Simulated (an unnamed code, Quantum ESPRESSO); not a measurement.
**Li3ClO (Pm-3m): modes at Γ and the response to a field**

Which modes does Li3ClO (Pm-3m) have at the zone centre?

Method: DFT PBEsol, scalar-relativistic, plane waves, PseudoDojo norm-conserving pseudopotentials, in Quantum ESPRESSO 7.5.

### Step 1. Starting point

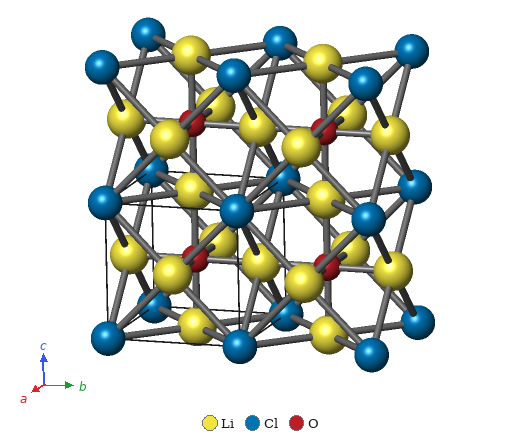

The starting structure, seen slightly off an axis (lithium yellow, chlorine blue, oxygen red). 1×2×2 cells are drawn. Some periodic images of atoms are drawn too.

### Step 2. A first look

A cheap run with smearing and empty bands tells whether the crystal has a gap, which decides between fixed occupations and smearing later on.

File probe.in:

```
&control
   calculation = 'scf'
   prefix = 'x'
   outdir = './tmp'
   pseudo_dir = './pseudo'
   tprnfor = .true.
   tstress = .true.
   verbosity = 'high'
/
&system
   ibrav = 1
   celldm(1) = 7.38568653
   nat = 5
   ntyp = 3
   ecutwfc = 72.0
   occupations = 'smearing'
   smearing = 'gaussian'
   degauss = 0.01
/
&electrons
   conv_thr = 1.0d-07
   mixing_beta = 0.7
   electron_maxstep = 100
/
ATOMIC_SPECIES
 Li      6.9400  Li.upf
 Cl     35.4500  Cl.upf
 O      15.9990  O.upf
ATOMIC_POSITIONS crystal
 Li     0.000000000   0.500000000   0.500000000
 Li     0.500000000   0.000000000   0.500000000
 Li     0.500000000   0.500000000   0.000000000
 Cl     0.000000000   0.000000000   0.000000000
 O      0.500000000   0.500000000   0.500000000
K_POINTS automatic
 6 6 6 0 0 0
```

Launch:

```console
$ OMP_NUM_THREADS=1 mpirun -n 4 pw.x -nk 4 -in probe.in > probe.out
```

Log:

```text
[banners, grids, parts of the stress and lines that vanish by symmetry left out]
Program PWSCF v.7.5
     bravais-lattice index     =            1
     lattice parameter (alat)  =       7.3857  a.u.
[...]
kinetic-energy cutoff     =      72.0000  Ry
     charge density cutoff     =     288.0000  Ry
     scf convergence threshold =      1.0E-07
[...]
Exchange-correlation= PBESOL
                           (   1   4  10   8   0   0   0)
[...]
48 Sym. Ops., with inversion, found
[...]
(     0          1          0      )
                  (     0          0          1      )
[...]
(  0.0000000  1.0000000  0.0000000 )
                  (  0.0000000  0.0000000  1.0000000 )
[...]
(     0         -1          0      )
                  (     0          0          1      )
[...]
( -1.0000000  0.0000000  0.0000000 )
                  (  0.0000000  1.0000000  0.0000000 )
[...]
number of k points=    20  Gaussian smearing, width (Ry)=  0.0100
[...]
End of self-consistent calculation
[...]
the Fermi energy is     5.0658 ev
!    total energy              =    -109.12475322 Ry
[...]
convergence has been achieved in   8 iterations
[...]
atom    1 type  1   force =     0.00000000    0.00000000    0.00000000
     atom    2 type  1   force =     0.00000000    0.00000000    0.00000000
     atom    3 type  1   force =     0.00000000    0.00000000    0.00000000
     atom    4 type  2   force =     0.00000000    0.00000000    0.00000000
     atom    5 type  3   force =     0.00000000    0.00000000    0.00000000
[...]
Total force =     0.000000     Total SCF correction =     0.000000
[...]
total   stress  (Ry/bohr**3)                   (kbar)     P=      -31.17
[...]
XML data file, charge density, pseudopotentials, collected wavefunctions

   JOB DONE.
```

Wall time 4.3 s (4 MPI ranks of Arm Neoverse V2, shared host).

This step gave:

```yaml
volume_per_atom: 11.94 Å³
pressure: -3.117 GPa
gap_on_the_k_mesh: 4.611 eV
```

A gap of 4.6 eV opens on this mesh, so the crystal is taken as an insulator; the start stands at -3.1 GPa.

### Step 3. Relaxing the cell and atoms

Frequencies change by per cents with a per cent of volume, so the structure is first brought to rest at this level of theory.

File relax.in:

```
&control
   calculation = 'vc-relax'
   prefix = 'x'
   outdir = './tmp'
   pseudo_dir = './pseudo'
   tprnfor = .true.
   tstress = .true.
   forc_conv_thr = 2.0d-05
   etot_conv_thr = 1.0d-07
   nstep = 40
/
&system
   ibrav = 1
   celldm(1) = 7.38568653
   nat = 5
   ntyp = 3
   ecutwfc = 72.0
   occupations = 'fixed'
   nbnd = 13
/
&electrons
   conv_thr = 1.0d-11
   mixing_beta = 0.7
   electron_maxstep = 100
/
&ions
/
&cell
   press_conv_thr = 0.1
/
ATOMIC_SPECIES
 Li      6.9400  Li.upf
 Cl     35.4500  Cl.upf
 O      15.9990  O.upf
ATOMIC_POSITIONS crystal
 Li     0.000000000   0.500000000   0.500000000
 Li     0.500000000   0.000000000   0.500000000
 Li     0.500000000   0.500000000   0.000000000
 Cl     0.000000000   0.000000000   0.000000000
 O      0.500000000   0.500000000   0.500000000
K_POINTS automatic
 6 6 6 0 0 0
```

Launch:

```console
$ OMP_NUM_THREADS=1 mpirun -n 4 pw.x -nk 4 -in relax.in > relax.out
```

Log:

```text
[banners, grids, parts of the stress and lines that vanish by symmetry left out]
[banner, memory and clock lines left out]
Program PWSCF v.7.5

[...]
kinetic-energy cutoff     =      72.0000  Ry
     charge density cutoff     =     288.0000  Ry
     scf convergence threshold =      1.0E-11
[...]
energy convergence thresh.=      1.0E-07
     force convergence thresh. =      2.0E-05
     press convergence thresh. =      1.0E-01
     Exchange-correlation= PBESOL
                           (   1   4  10   8   0   0   0)
[...]
48 Sym. Ops., with inversion, found
[...]
number of k points=    20
[...]
End of self-consistent calculation
[...]
highest occupied, lowest unoccupied level (ev):     2.8355    7.4460
!    total energy              =    -109.12475330 Ry
[...]
convergence has been achieved in  13 iterations
[...]
atom    1 type  1   force =     0.00000000    0.00000000    0.00000000
     atom    2 type  1   force =     0.00000000    0.00000000    0.00000000
     atom    3 type  1   force =     0.00000000    0.00000000    0.00000000
     atom    4 type  2   force =     0.00000000    0.00000000    0.00000000
     atom    5 type  3   force =     0.00000000    0.00000000    0.00000000
     Total force =     0.000000     Total SCF correction =     0.000000
[...]
total   stress  (Ry/bohr**3)                   (kbar)     P=      -31.02
[...]
number of bfgs steps    =   0
[...]
CELL_PARAMETERS (alat=  7.38568653)
[...]
ATOMIC_POSITIONS (crystal)
Li               0.0000000000        0.5000000000        0.5000000000
Li               0.5000000000        0.0000000000        0.5000000000
Li               0.5000000000        0.5000000000        0.0000000000
Cl               0.0000000000        0.0000000000        0.0000000000
[...]
New effective cutoffs (rho, wfc):  290.38   72.76
[...]
End of self-consistent calculation
[...]
highest occupied, lowest unoccupied level (ev):     2.9616    7.6694
!    total energy              =    -109.12592285 Ry
[...]
convergence has been achieved in   7 iterations
[...]
atom    1 type  1   force =     0.00000000    0.00000000    0.00000000
     atom    2 type  1   force =     0.00000000    0.00000000    0.00000000
     atom    3 type  1   force =     0.00000000    0.00000000    0.00000000
     atom    4 type  2   force =     0.00000000    0.00000000    0.00000000
     atom    5 type  3   force =     0.00000000    0.00000000    0.00000000
     Total force =     0.000000     Total SCF correction =     0.000000
[...]
total   stress  (Ry/bohr**3)                   (kbar)     P=      -23.18
[...]
number of bfgs steps    =   1
[...]
CELL_PARAMETERS (alat=  7.38568653)
[...]
ATOMIC_POSITIONS (crystal)
[...]
New effective cutoffs (rho, wfc):  295.05   73.93
[...]
End of self-consistent calculation
[...]
highest occupied, lowest unoccupied level (ev):     3.1567    7.9025
!    total energy              =    -109.12700390 Ry
[...]
convergence has been achieved in   9 iterations
[...]
atom    1 type  1   force =     0.00000000    0.00000000    0.00000000
     atom    2 type  1   force =     0.00000000    0.00000000    0.00000000
     atom    3 type  1   force =     0.00000000    0.00000000    0.00000000
     atom    4 type  2   force =     0.00000000    0.00000000    0.00000000
[...]
Total force =     0.000000     Total SCF correction =     0.000000
[...]
total   stress  (Ry/bohr**3)                   (kbar)     P=      -10.49
[...]
number of bfgs steps    =   2
[...]
CELL_PARAMETERS (alat=  7.38568653)
[...]
ATOMIC_POSITIONS (crystal)
[...]
New effective cutoffs (rho, wfc):  298.88   74.89
[...]
End of self-consistent calculation
[...]
highest occupied, lowest unoccupied level (ev):     3.3188    8.0800
!    total energy              =    -109.12725822 Ry
[...]
convergence has been achieved in   9 iterations
[...]
Total force =     0.000000     Total SCF correction =     0.000000
[...]
total   stress  (Ry/bohr**3)                   (kbar)     P=        0.59
[...]
number of bfgs steps    =   3
[...]
CELL_PARAMETERS (alat=  7.38568653)
[...]
ATOMIC_POSITIONS (crystal)
[...]
New effective cutoffs (rho, wfc):  298.68   74.84
[...]
End of self-consistent calculation
[...]
highest occupied, lowest unoccupied level (ev):     3.3102    8.0706
!    total energy              =    -109.12725897 Ry
[...]
convergence has been achieved in   6 iterations
[...]
Total force =     0.000000     Total SCF correction =     0.000000
[...]
total   stress  (Ry/bohr**3)                   (kbar)     P=       -0.01
[...]
number of bfgs steps    =   4
[...]
small trust_radius: resetting bfgs history
[...]
CELL_PARAMETERS (alat=  7.38568653)
[...]
ATOMIC_POSITIONS (crystal)
[...]
New effective cutoffs (rho, wfc):  298.68   74.84
[...]
End of self-consistent calculation
[...]
highest occupied, lowest unoccupied level (ev):     3.3103    8.0706
!    total energy              =    -109.12725897 Ry
[...]
convergence has been achieved in   3 iterations
[...]
atom    3 type  1   force =     0.00000000    0.00000000    0.00000000
     atom    4 type  2   force =     0.00000000    0.00000000    0.00000000
     atom    5 type  3   force =     0.00000000    0.00000000    0.00000000
     Total force =     0.000000     Total SCF correction =     0.000000
[...]
total   stress  (Ry/bohr**3)                   (kbar)     P=       -0.01
[...]
bfgs converged in   6 scf cycles and   5 bfgs steps
[...]
End of BFGS Geometry Optimization
     Final enthalpy           =    -109.1272589691 Ry
     File ./tmp/x.bfgs deleted, as requested
[...]
CELL_PARAMETERS (alat=  7.38568653)
[...]
ATOMIC_POSITIONS (crystal)
[...]
Cl               0.0000000000        0.0000000000        0.0000000000
O                0.5000000000        0.5000000000        0.5000000000
[...]
Final scf calculation at the relaxed structure.
[...]
kinetic-energy cutoff     =      72.0000  Ry
     charge density cutoff     =     288.0000  Ry
     scf convergence threshold =      1.0E-13
[...]
press convergence thresh. =      1.0E-01
     Exchange-correlation= PBESOL
                           (   1   4  10   8   0   0   0)
[...]
48 Sym. Ops., with inversion, found
[...]
number of k points=    20
[...]
c_bands:  1 eigenvalues not converged
     c_bands:  1 eigenvalues not converged
[...]
End of self-consistent calculation
[...]
highest occupied, lowest unoccupied level (ev):     3.3101    8.0708
!    total energy              =    -109.12683827 Ry
[...]
convergence has been achieved in  18 iterations
[...]
atom    1 type  1   force =     0.00000000    0.00000000    0.00000000
     atom    2 type  1   force =     0.00000000    0.00000000    0.00000000
     atom    3 type  1   force =     0.00000000    0.00000000    0.00000000
     atom    4 type  2   force =     0.00000000    0.00000000    0.00000000
     atom    5 type  3   force =     0.00000000    0.00000000    0.00000000
     Total force =     0.000000     Total SCF correction =     0.000000
[...]
total   stress  (Ry/bohr**3)                   (kbar)     P=       -1.91
[...]
XML data file, charge density, pseudopotentials, collected wavefunctions
```

The job ended after 25 s (4 MPI ranks; 99 s of CPU time).

The steps of the relaxation:

| step | energy less that of the first step (eV) | largest force (eV/Å) | pressure (GPa) | volume (Å³) |
| --- | --- | --- | --- | --- |
| 1 | 0.0000 | 0.0000 | -3.10 | 59.70 |
| 2 | -0.0159 | 0.0000 | -2.32 | 58.76 |
| 3 | -0.0306 | 0.0000 | -1.05 | 57.37 |
| 4 | -0.0341 | 0.0000 | 0.06 | 56.27 |
| 5 | -0.0341 | 0.0000 | 0.00 | 56.33 |
| 6 | -0.0341 | 0.0000 | 0.00 | 56.33 |
| 7 | -0.0284 | 0.0000 | -0.19 | 56.33 |

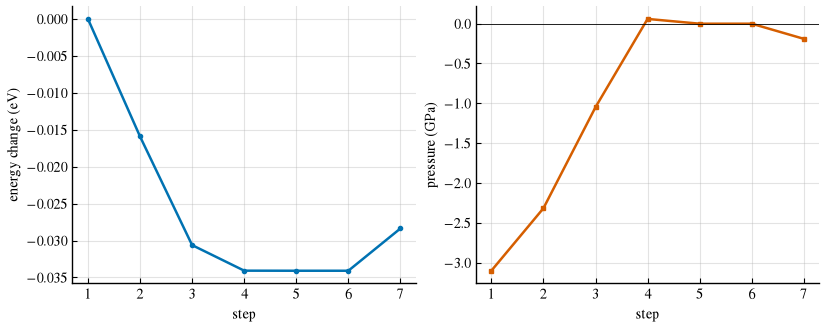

Energy and pressure along the relaxation.

| conventional cell, symmetrised | before | after | change |
| --- | --- | --- | --- |
| a (Å) | 3.908 | 3.833 | -1.9 % |
| b (Å) | 3.908 | 3.833 | -1.9 % |
| c (Å) | 3.908 | 3.833 | -1.9 % |
| volume (Å³/atom) | 11.94 | 11.27 | -5.7 % |

The relaxed structure:

```
CELL_PARAMETERS angstrom
3.83329 0.00000 0.00000
0.00000 3.83329 0.00000
0.00000 0.00000 3.83329
ATOMIC_POSITIONS crystal
Li 0.00000 0.50000 0.50000
Li 0.50000 0.00000 0.50000
Li 0.50000 0.50000 0.00000
Cl 0.00000 0.00000 0.00000
O 0.50000 0.50000 0.50000
```

The last row of the table of steps is pw.x's closing run on a basis chosen anew for the final cell, so its energy can jump.

Read from the output:

* volume per atom: 11.27 Å³
* pressure: -0.1910 GPa
* gap on the k-mesh: 4.761 eV

The volume changes by -5.7 % from the cell with which this run began.

### Step 4. Self-consistent run for the response

Perturbation theory inherits every error of the wavefunctions, so the threshold is set near the limit of the arithmetic. With a gap, occupations are fixed, which also allows the response to an electric field.

File scf.in:

```
&control
   calculation = 'scf'
   prefix = 'x'
   outdir = './tmp'
   pseudo_dir = './pseudo'
   tprnfor = .true.
   tstress = .true.
/
&system
   ibrav = 1
   celldm(1) = 7.2438597
   nat = 5
   ntyp = 3
   ecutwfc = 72.0
   occupations = 'fixed'
   nbnd = 13
/
&electrons
   conv_thr = 1.0d-12
   mixing_beta = 0.7
   electron_maxstep = 100
/
ATOMIC_SPECIES
 Li      6.9400  Li.upf
 Cl     35.4500  Cl.upf
 O      15.9990  O.upf
ATOMIC_POSITIONS crystal
 Li     0.000000000   0.500000000   0.500000000
 Li     0.500000000   0.000000000   0.500000000
 Li     0.500000000   0.500000000   0.000000000
 Cl     0.000000000   0.000000000   0.000000000
 O      0.500000000   0.500000000   0.500000000
K_POINTS automatic
 6 6 6 0 0 0
```

Launch:

```console
$ OMP_NUM_THREADS=1 mpirun -n 4 pw.x -nk 4 -in scf.in > scf.out
```

Log:

```text
[banners, grids, parts of the stress and lines that vanish by symmetry left out]
[banner, memory and clock lines left out]
Program PWSCF v.7.5

[...]
kinetic-energy cutoff     =      72.0000  Ry
     charge density cutoff     =     288.0000  Ry
     scf convergence threshold =      1.0E-12
[...]
Exchange-correlation= PBESOL
                           (   1   4  10   8   0   0   0)
[...]
48 Sym. Ops., with inversion, found
[...]
number of k points=    20
[...]
End of self-consistent calculation
[...]
highest occupied, lowest unoccupied level (ev):     3.3101    8.0708
!    total energy              =    -109.12683827 Ry
[...]
convergence has been achieved in  13 iterations
[...]
atom    1 type  1   force =     0.00000000    0.00000000    0.00000000
     atom    2 type  1   force =     0.00000000    0.00000000    0.00000000
     atom    3 type  1   force =     0.00000000    0.00000000    0.00000000
     atom    4 type  2   force =     0.00000000    0.00000000    0.00000000
     atom    5 type  3   force =     0.00000000    0.00000000    0.00000000
     Total force =     0.000000     Total SCF correction =     0.000000
[...]
total   stress  (Ry/bohr**3)                   (kbar)     P=       -1.91
[...]
XML data file, charge density, pseudopotentials, collected wavefunctions
```

The job ended after 5.3 s (4 MPI ranks; 21 s of CPU time).

The cell stands at -0.19 GPa, close enough for phonons.

[end of part 1 of 3]

[Host names and launcher messages were left out of these logs when they were recorded.]

[Logs are printed without paths, hosts, clocks, repeated set-up lines and the standing remarks that a program may print on its own settings, such as how far it seeks lower states.]

[Hosts, paths, dates, database ids (printed as entryN), source tags and the programs' standing remarks are cut or masked in the printed files.]
